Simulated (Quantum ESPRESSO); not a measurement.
# Magnetic state of Mn3ZnC from several starts, part 2 of 3

Aim: find out which collinear order of Mn3ZnC costs least.

Quantum ESPRESSO 7.5; PBE; plane waves with GBRV 1.5 PBE potentials, no spin-orbit coupling.

So far, absolute magnetization (μB): step 2 (run 1 (ferro +++)) 7.75.

### 3. Start 2: ferri ++−

Input file pw.in:

```
&CONTROL
  calculation = 'scf'
  prefix = 'pwscf'
  outdir = './tmp'
  pseudo_dir = './pseudo'
  disk_io = 'nowf'
  tprnfor = .true.
  tstress = .true.
/
&SYSTEM
  ibrav = 0
  celldm(1) = 8
  nat = 5
  ntyp = 4
  ecutwfc = 40
  ecutrho = 280
  nbnd = 47
  occupations = 'smearing'
  smearing = 'fd'
  degauss = 0.00734986
  nspin = 2
  starting_magnetization(1) = 0.2333
  starting_magnetization(2) = -0.2333
  starting_magnetization(3) = 0
  starting_magnetization(4) = 0
/
&ELECTRONS
  conv_thr = 1d-08
  electron_maxstep = 150
  mixing_beta = 0.3
/
ATOMIC_SPECIES
Mn1    54.9380 mn_pbe_v1.5.uspp.F.UPF
Mn2    54.9380 mn_pbe_v1.5.uspp.F.UPF
Zn     65.3800 zn_pbe_v1.uspp.F.UPF
C      12.0110 c_pbe_v1.2.uspp.F.UPF
CELL_PARAMETERS alat
   0.9154629394817    0.0000000000000    0.0000000000000
   0.0000000000000    0.9154629394817    0.0000000000000
   0.0000000000000    0.0000000000000    0.9154629394817
ATOMIC_POSITIONS crystal
Mn1     0.0000000000    0.5000000000    0.5000000000
Mn1     0.5000000000    0.5000000000    0.0000000000
Mn2     0.5000000000    0.0000000000    0.5000000000
Zn      0.0000000000    0.0000000000    0.0000000000
C       0.5000000000    0.5000000000    0.5000000000
K_POINTS automatic
8 8 8 0 0 0
```

Started as:

```sh
OMP_NUM_THREADS=1 mpirun -n 2 pw.x -nk 2 -in pw.in > pw.out
```

Output:

```text
[banner, memory and clock lines left out]
Program PWSCF v.7.5 starts

     Message from routine setup:
     using ibrav=0 with symmetry is DISCOURAGED, use correct ibrav instead

     bravais-lattice index     =            0
     lattice parameter (alat)  =       8.0000  a.u.
     unit-cell volume          =     392.8188 (a.u.)^3
     number of atoms/cell      =            5
     number of atomic types    =            4
     number of electrons       =        69.00
     number of Kohn-Sham states=           47
     kinetic-energy cutoff     =      40.0000  Ry
     charge density cutoff     =     280.0000  Ry
     scf convergence threshold =      1.0E-08
     mixing beta               =       0.3000
     number of iterations used =            8  plain     mixing
     Exchange-correlation= SLA  PW   PBE  PBE
                           (   1   4   3   4   0   0   0)

     celldm(1)=   8.000000  celldm(2)=   0.000000  celldm(3)=   0.000000
     celldm(4)=   0.000000  celldm(5)=   0.000000  celldm(6)=   0.000000

     crystal axes: (cart. coord. in units of alat)
               a(1) = (   0.915463   0.000000   0.000000 )
               a(2) = (   0.000000   0.915463   0.000000 )
               a(3) = (   0.000000   0.000000   0.915463 )

     reciprocal axes: (cart. coord. in units 2 pi/alat)
               b(1) = (  1.092344  0.000000  0.000000 )
               b(2) = (  0.000000  1.092344  0.000000 )
               b(3) = (  0.000000  0.000000  1.092344 )

     PseudoPot. # 1 for Mn read from file:
     mn_pbe_v1.5.uspp.F.UPF
     Pseudo is Ultrasoft + core correction, Zval = 15.0

     PseudoPot. # 2 for Mn read from file:
     mn_pbe_v1.5.uspp.F.UPF
     Pseudo is Ultrasoft + core correction, Zval = 15.0

     PseudoPot. # 3 for Zn read from file:
     zn_pbe_v1.uspp.F.UPF
     Pseudo is Ultrasoft, Zval = 20.0

     PseudoPot. # 4 for C  read from file:
     c_pbe_v1.2.uspp.F.UPF
     Pseudo is Ultrasoft + core correction, Zval =  4.0

     atomic species   valence    mass     pseudopotential
     Mn1              15.00    54.93800     Mn( 1.00)
     Mn2              15.00    54.93800     Mn( 1.00)
     Zn               20.00    65.38000     Zn( 1.00)
     C                 4.00    12.01100     C ( 1.00)

     Starting magnetic structure
     atomic species   magnetization
     Mn1             0.233
     Mn2            -0.233
     Zn              0.000
     C               0.000

     16 Sym. Ops., with inversion, found

   Cartesian axes

     site n.     atom                  positions (alat units)
         1        Mn1    tau(   1) = (   0.0000000   0.4577315   0.4577315  )
         2        Mn1    tau(   2) = (   0.4577315   0.4577315   0.0000000  )
         3        Mn2    tau(   3) = (   0.4577315   0.0000000   0.4577315  )
         4        Zn     tau(   4) = (   0.0000000   0.0000000   0.0000000  )
         5        C      tau(   5) = (   0.4577315   0.4577315   0.4577315  )

     number of k points=    75  Fermi-Dirac smearing, width (Ry)=  0.0073
                       cart. coord. in units 2pi/alat
        k(    1) = (   0.0000000   0.0000000   0.0000000), wk =   0.0019531
        k(    2) = (   0.0000000   0.0000000   0.1365429), wk =   0.0078125
        k(    3) = (   0.0000000   0.0000000   0.2730859), wk =   0.0078125
        k(    4) = (   0.0000000   0.0000000   0.4096288), wk =   0.0078125
        k(    5) = (   0.0000000   0.0000000  -0.5461718), wk =   0.0039062
        [... 70 further k-points ...]

     Dense  grid:    31103 G-vectors     FFT dimensions: (  40,  40,  40)

     Smooth grid:    13397 G-vectors     FFT dimensions: (  30,  30,  30)

     Check: negative core charge=   -0.000057
     Generating pointlists ...
     new r_m :   0.1888 (alat units)  1.5105 (a.u.) for type    1
     new r_m :   0.1888 (alat units)  1.5105 (a.u.) for type    2
     new r_m :   0.2670 (alat units)  2.1362 (a.u.) for type    3
     new r_m :   0.1888 (alat units)  1.5105 (a.u.) for type    4

     Initial potential from superposition of free atoms

     starting charge      67.4996, renormalised to      69.0000
     Starting wfcs are   56 randomized atomic wfcs

     Self-consistent Calculation

     iteration #  1     ecut=    40.00 Ry     beta= 0.30
     Davidson diagonalization with overlap
     ethr =  1.00E-02,  avg # of iterations =  2.0

     total energy              =   -1097.68574607 Ry
     estimated scf accuracy    <      22.27065633 Ry

     total magnetization       =     2.48 Bohr mag/cell
     absolute magnetization    =     7.83 Bohr mag/cell

     iteration #  2     ecut=    40.00 Ry     beta= 0.30
     Davidson diagonalization with overlap
     ethr =  1.00E-02,  avg # of iterations =  2.6

     total energy              =   -1106.24846969 Ry
     estimated scf accuracy    <      10.95119698 Ry

     total magnetization       =     2.08 Bohr mag/cell
     absolute magnetization    =     7.12 Bohr mag/cell

     [... further iterations left out ...]

     iteration # 22     ecut=    40.00 Ry     beta= 0.30
     Davidson diagonalization with overlap
     ethr =  1.33E-10,  avg # of iterations =  2.1

     total energy              =   -1106.66853275 Ry
     estimated scf accuracy    <       0.00000002 Ry

     total magnetization       =     1.00 Bohr mag/cell
     absolute magnetization    =     6.53 Bohr mag/cell

     iteration # 23     ecut=    40.00 Ry     beta= 0.30
     Davidson diagonalization with overlap
     ethr =  2.54E-11,  avg # of iterations =  2.2

     Magnetic moment per site  (integrated on atomic sphere of radius R)
     atom   1 (R=0.189)  charge= 11.9660  magn=  1.5652
     atom   2 (R=0.189)  charge= 11.9660  magn=  1.5652
     atom   3 (R=0.189)  charge= 11.9662  magn= -2.1846
     atom   4 (R=0.267)  charge= 18.9102  magn= -0.0226
     atom   5 (R=0.189)  charge=  3.0739  magn= -0.0313

     End of self-consistent calculation

     Number of k-points >= 100: set verbosity='high' to print the bands.

     the Fermi energy is    15.7109 ev

!    total energy              =   -1106.66853277 Ry
     estimated scf accuracy    <          3.7E-09 Ry
     smearing contrib. (-TS)   =      -0.01200079 Ry
     internal energy E=F+TS    =   -1106.65653197 Ry

     The total energy is F=E-TS. E is the sum of the following terms:
     one-electron contribution =    -639.58402529 Ry
     hartree contribution      =     353.88455897 Ry
     xc contribution           =    -125.50567983 Ry
     ewald contribution        =    -695.45138583 Ry

     total magnetization       =     1.00 Bohr mag/cell
     absolute magnetization    =     6.53 Bohr mag/cell

     convergence has been achieved in  23 iterations

     Forces acting on atoms (cartesian axes, Ry/au):

     atom    1 type  1   force =     0.00000000    0.00000000    0.00000000
     atom    2 type  1   force =     0.00000000    0.00000000    0.00000000
     atom    3 type  2   force =     0.00000000    0.00000000    0.00000000
     atom    4 type  3   force =     0.00000000    0.00000000    0.00000000
     atom    5 type  4   force =     0.00000000    0.00000000    0.00000000

     Total force =     0.000000     Total SCF correction =     0.000000

     Computing stress (Cartesian axis) and pressure

          total   stress  (Ry/bohr**3)                   (kbar)     P=      -39.28
  -0.00036883   0.00000000   0.00000000          -54.26        0.00        0.00
   0.00000000  -0.00006348   0.00000000            0.00       -9.34        0.00
   0.00000000   0.00000000  -0.00036883            0.00        0.00      -54.26
```

It took 3.6 min on 2 MPI ranks of Arm Neoverse V1, shared host; peak memory 0.39 GiB.

Spin moment in the atom's sphere by atom:

```
atom  spin moment in the atom's sphere (μB)
 Mn1                                   1.57
 Mn2                                   1.57
 Mn3                                  -2.18
 Zn4                                  -0.02
  C5                                  -0.03
```

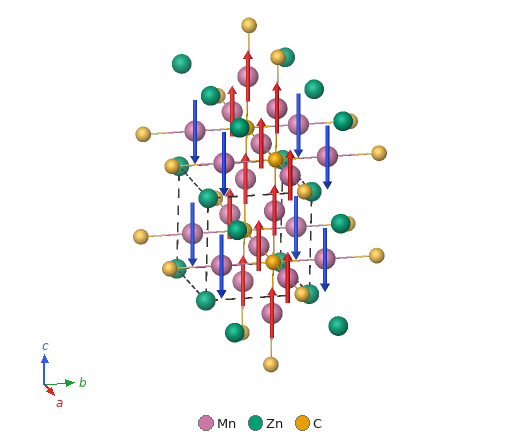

Spin moment in the atom's sphere as arrows, the longest 2.18 μB. Up and down stand for the sign. Arrows give size and sign along the axis of quantisation, drawn up and down the page. The two directions have two colours. 2×1×2 cells are drawn. Some periodic images of atoms are drawn too.

This step gave:

| Quantity | Value |
| --- | --- |
| smearing term TS | 0.1633 eV |
| pressure | -3.928 GPa |
| magnetization | 1 μB |
| absolute magnetization | 6.527 μB |
| final state | ferrimagnetic |

### 4. Start 3: no spin polarisation

Input file pw.in:

```
&CONTROL
  calculation = 'scf'
  prefix = 'pwscf'
  outdir = './tmp'
  pseudo_dir = './pseudo'
  disk_io = 'nowf'
  tprnfor = .true.
  tstress = .true.
/
&SYSTEM
  ibrav = 0
  celldm(1) = 8
  nat = 5
  ntyp = 3
  ecutwfc = 40
  ecutrho = 280
  nbnd = 45
  occupations = 'smearing'
  smearing = 'fd'
  degauss = 0.00734986
/
&ELECTRONS
  conv_thr = 1d-08
  electron_maxstep = 150
  mixing_beta = 0.3
/
ATOMIC_SPECIES
Mn     54.9380 mn_pbe_v1.5.uspp.F.UPF
Zn     65.3800 zn_pbe_v1.uspp.F.UPF
C      12.0110 c_pbe_v1.2.uspp.F.UPF
CELL_PARAMETERS alat
   0.9154629394817    0.0000000000000    0.0000000000000
   0.0000000000000    0.9154629394817    0.0000000000000
   0.0000000000000    0.0000000000000    0.9154629394817
ATOMIC_POSITIONS crystal
Mn      0.0000000000    0.5000000000    0.5000000000
Mn      0.5000000000    0.5000000000    0.0000000000
Mn      0.5000000000    0.0000000000    0.5000000000
Zn      0.0000000000    0.0000000000    0.0000000000
C       0.5000000000    0.5000000000    0.5000000000
K_POINTS automatic
8 8 8 0 0 0
```

Output:

```text
     [... lines left out ...]
Program PWSCF v.7.5 starts
     [... lines left out ...]
     number of atoms/cell      =            5
     [... lines left out ...]
     number of electrons       =        69.00
     number of Kohn-Sham states=           45
     kinetic-energy cutoff     =      40.0000  Ry
     charge density cutoff     =     280.0000  Ry
     scf convergence threshold =      1.0E-08
     [... lines left out ...]
     48 Sym. Ops., with inversion, found
     [... lines left out ...]
     number of k points=    35  Fermi-Dirac smearing, width (Ry)=  0.0073
     [... lines left out ...]
     iteration # 14     ecut=    40.00 Ry     beta= 0.30
     [... lines left out ...]
     the Fermi energy is    15.4374 ev
!    total energy              =   -1106.62053896 Ry
     estimated scf accuracy    <          6.3E-10 Ry
     smearing contrib. (-TS)   =      -0.02231461 Ry
     [... lines left out ...]
     convergence has been achieved in  14 iterations
     [... lines left out ...]
     Total force =     0.000000     Total SCF correction =     0.000000
     [... lines left out ...]
          total   stress  (Ry/bohr**3)                   (kbar)     P=     -148.83
     [... lines left out ...]
```

It took 35 s on 2 MPI ranks; peak memory 0.23 GiB.

Read from the output:

```yaml
smearing_term_ts: 0.3036 eV
pressure: -14.88 GPa
final_state: non-magnetic (no spin polarisation)
```

### 5. An input with a fault

As a test, an input with a fault in it is run.

Input file pw.in:

```
&CONTROL
  calculation = 'scf'
  prefix = 'pwscf'
  outdir = './tmp'
  pseudo_dir = './pseudo'
  disk_io = 'nowf'
  tprnfor = .true.
  tstress = .true.
/
&SYSTEM
  ibrav = 0
  nat = 5
  ntyp = 3
  ecutwfc = 40
  ecutrho = 280
  nbnd = 50
  occupations = 'smearing'
  smearing = 'fd'
  degauss = 0.5
  nspin = 2
  starting_magnetization(1) = 0.2333
  starting_magnetization(2) = 0
  starting_magnetization(3) = 0
/
&ELECTRONS
  conv_thr = 1d-08
  electron_maxstep = 100
  mixing_beta = 0.3
/
ATOMIC_SPECIES
Mn     54.9380 mn_pbe_v1.5.uspp.F.UPF
Zn     65.3800 zn_pbe_v1.uspp.F.UPF
C      12.0110 c_pbe_v1.2.uspp.F.UPF
CELL_PARAMETERS angstrom
   3.8755370000    0.0000000000    0.0000000000
   0.0000000000    3.8755370000    0.0000000000
   0.0000000000    0.0000000000    3.8755370000
ATOMIC_POSITIONS crystal
Mn      0.0000000000    0.5000000000    0.5000000000
Mn      0.5000000000    0.5000000000    0.0000000000
Mn      0.5000000000    0.0000000000    0.5000000000
Zn      0.0000000000    0.0000000000    0.0000000000
C       0.5000000000    0.5000000000    0.5000000000
K_POINTS automatic
8 8 8 0 0 0
```

Output:

```text
[banner, memory and clock lines left out]
Program PWSCF v.7.5 starts

     Message from routine setup:
     using ibrav=0 with symmetry is DISCOURAGED, use correct ibrav instead

     bravais-lattice index     =            0
     lattice parameter (alat)  =       7.3237  a.u.
     unit-cell volume          =     392.8188 (a.u.)^3
     number of atoms/cell      =            5
     number of atomic types    =            3
     number of electrons       =        69.00
     number of Kohn-Sham states=           50
     kinetic-energy cutoff     =      40.0000  Ry
     charge density cutoff     =     280.0000  Ry
     scf convergence threshold =      1.0E-08
     mixing beta               =       0.3000
     number of iterations used =            8  plain     mixing
     Exchange-correlation= SLA  PW   PBE  PBE
                           (   1   4   3   4   0   0   0)

     [... lines left out ...]
     PseudoPot. # 1 for Mn read from file:
     mn_pbe_v1.5.uspp.F.UPF
     Pseudo is Ultrasoft + core correction, Zval = 15.0

     PseudoPot. # 2 for Zn read from file:
     zn_pbe_v1.uspp.F.UPF
     Pseudo is Ultrasoft, Zval = 20.0

     PseudoPot. # 3 for C  read from file:
     c_pbe_v1.2.uspp.F.UPF
     Pseudo is Ultrasoft + core correction, Zval =  4.0

     atomic species   valence    mass     pseudopotential
     Mn               15.00    54.93800     Mn( 1.00)
     Zn               20.00    65.38000     Zn( 1.00)
     C                 4.00    12.01100     C ( 1.00)

     Starting magnetic structure
     atomic species   magnetization
     Mn              0.233
     Zn              0.000
     C               0.000

     48 Sym. Ops., with inversion, found

   Cartesian axes

     site n.     atom                  positions (alat units)
         1        Mn     tau(   1) = (   0.0000000   0.5000000   0.5000000  )
         2        Mn     tau(   2) = (   0.5000000   0.5000000   0.0000000  )
         3        Mn     tau(   3) = (   0.5000000   0.0000000   0.5000000  )
         4        Zn     tau(   4) = (   0.0000000   0.0000000   0.0000000  )
         5        C      tau(   5) = (   0.5000000   0.5000000   0.5000000  )

     number of k points=    35  Fermi-Dirac smearing, width (Ry)=  0.5000

     Dense  grid:    31103 G-vectors     FFT dimensions: (  40,  40,  40)

     Smooth grid:    13397 G-vectors     FFT dimensions: (  30,  30,  30)

     Check: negative core charge=   -0.000057
     Generating pointlists ...
     new r_m :   0.2063 (alat units)  1.5105 (a.u.) for type    1
     new r_m :   0.2917 (alat units)  2.1362 (a.u.) for type    2
     new r_m :   0.2063 (alat units)  1.5105 (a.u.) for type    3

     Initial potential from superposition of free atoms

     starting charge      67.4996, renormalised to      69.0000
     Starting wfcs are   56 randomized atomic wfcs

     Self-consistent Calculation

     iteration #  1     ecut=    40.00 Ry     beta= 0.30
     Davidson diagonalization with overlap
     ethr =  1.00E-02,  avg # of iterations =  2.9

     total energy              =   -1111.90899875 Ry
     estimated scf accuracy    <      24.58081761 Ry

     total magnetization       =     1.84 Bohr mag/cell
     absolute magnetization    =     1.89 Bohr mag/cell

     [... further iterations left out ...]

     iteration # 14     ecut=    40.00 Ry     beta= 0.30
     Davidson diagonalization with overlap
     ethr =  5.72E-11,  avg # of iterations =  3.1

     Magnetic moment per site  (integrated on atomic sphere of radius R)
     atom   1 (R=0.206)  charge= 12.0239  magn=  0.0000
     atom   2 (R=0.206)  charge= 12.0239  magn=  0.0000
     atom   3 (R=0.206)  charge= 12.0239  magn=  0.0000
     atom   4 (R=0.292)  charge= 18.6426  magn=  0.0000
     atom   5 (R=0.206)  charge=  3.1050  magn=  0.0000

     End of self-consistent calculation

     [... lines left out ...]
     the Fermi energy is    17.0370 ev

!    total energy              =   -1120.60659624 Ry
     estimated scf accuracy    <          6.8E-09 Ry
     smearing contrib. (-TS)   =     -19.77765642 Ry
     internal energy E=F+TS    =   -1100.82893982 Ry

     The total energy is F=E-TS. E is the sum of the following terms:
     one-electron contribution =    -628.99940014 Ry
     hartree contribution      =     348.57420774 Ry
     xc contribution           =    -124.95236160 Ry
     ewald contribution        =    -695.45138583 Ry

     total magnetization       =    -0.00 Bohr mag/cell
     absolute magnetization    =     0.00 Bohr mag/cell

     convergence has been achieved in  14 iterations

     Forces acting on atoms (cartesian axes, Ry/au):

     atom    1 type  1   force =     0.00000000    0.00000000    0.00000000
     atom    2 type  1   force =     0.00000000    0.00000000    0.00000000
     atom    3 type  1   force =     0.00000000    0.00000000    0.00000000
     atom    4 type  2   force =     0.00000000    0.00000000    0.00000000
     atom    5 type  3   force =     0.00000000    0.00000000    0.00000000

     Total force =     0.000000     Total SCF correction =     0.000000

     Computing stress (Cartesian axis) and pressure

          total   stress  (Ry/bohr**3)                   (kbar)     P=     1699.51
   0.01155301   0.00000000   0.00000000         1699.51        0.00        0.00
   0.00000000   0.01155301   0.00000000            0.00     1699.51        0.00
   0.00000000   0.00000000   0.01155301            0.00        0.00     1699.51
```

It took 73 s on 2 MPI ranks; peak memory 0.34 GiB.

Convergence was reached, yet the input spoils the result.

The fault in the input: a smearing width of 0.5 Ry, which is 6.8 eV.

The two runs compared:

```
                   quantity  this run  same start on sound input  difference
        largest moment (μB)         0                     2.0963       -2.10
         magnetization (μB)         0                      6.925       -6.92
absolute magnetization (μB)         0                      7.745       -7.75
```

The two runs differ clearly in the largest moment: 0 μB against 2.10 μB.

### 6. The states side by side

An order is kept where moments of 0.15 μB or more survive with the typed signs; meshes match where a doubled cell samples the same k points as the first cell.

Ferrimagnetic means that a moment over 0.15 μB on a transition or rare-earth metal, induced ones included, opposes the net moment. Orders:

```
               start    final state  typed order kept  energy over the lowest (meV a seeded atom)  largest site moment (μB)  net moment (μB a cell of the first run)  mesh matched  CPU time (s)
           ferro +++  ferromagnetic               yes                                           0                     2.096                                    6.925           yes         157.6
           ferri ++-  ferrimagnetic               yes                                       69.61                     2.185                                        1           yes         437.4
no spin polarisation   non-magnetic                 -                                       287.3                         0                                        0           yes         69.13
```

[end of part 2 of 3]

[Logs and program files are shortened in this print: banners, set-up blocks, solver, clock and traceback lines can be left out without a mark of their own.]

[Logs are printed without paths, hosts, clocks, repeated set-up lines and the standing remarks that a program may print on its own settings, such as how far it seeks lower states.]

[Hosts, paths, dates, database ids (printed as entryN), source tags and the programs' standing remarks are cut or masked in the printed files.]

[Where a cell is said to come from a database of computed structures, the database is the Materials Project.]
